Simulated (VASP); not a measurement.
# Band structures of CdS and CdTe

CdS and CdTe in one structure type (F4̄3m), both computed with LDA and spin–orbit coupling in VASP. They differ in one element alone, S and Te, which stand in one column of the periodic table. Each panel has its zero at its own valence-band top.

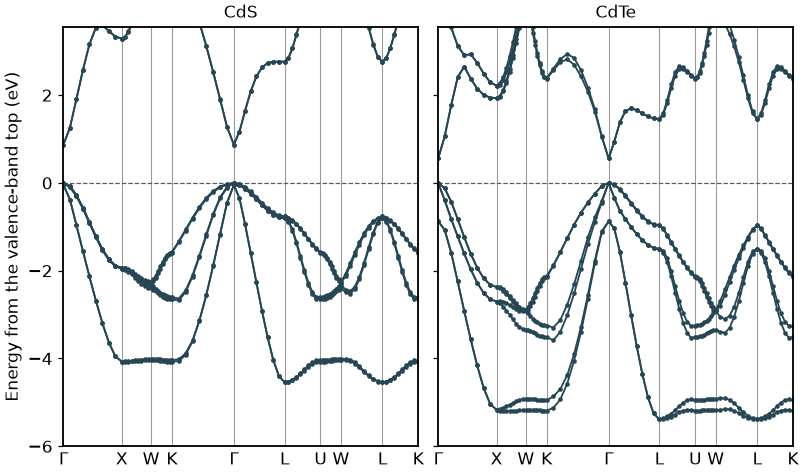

| compound | a (Å) | gap on the path (eV) | kind | valence top | conduction bottom |
| --- | --- | --- | --- | --- | --- |
| CdS | 5.83 | 0.87 | direct | Γ | Γ |
| CdTe | 6.28 | 0.56 | direct | Γ | Γ |

From CdS to CdTe the gap falls, from 0.87 to 0.56 eV. Both gaps are direct on this path. Spin–orbit coupling is included.

What the underlying runs cost (VASP, SCF and bands, LDA, spin-orbit, 2 atoms, k-mesh 6×6×6, cutoff 350 eV), on shared hosts:

| formula | hardware | wall time |
| --- | --- | --- |
| CdS | 4 MPI ranks of AMD EPYC 9R45 (Zen 5) | 24 s |
| CdTe | 4 MPI ranks of Intel Xeon 6975P-C (Granite Rapids) | 30 s |
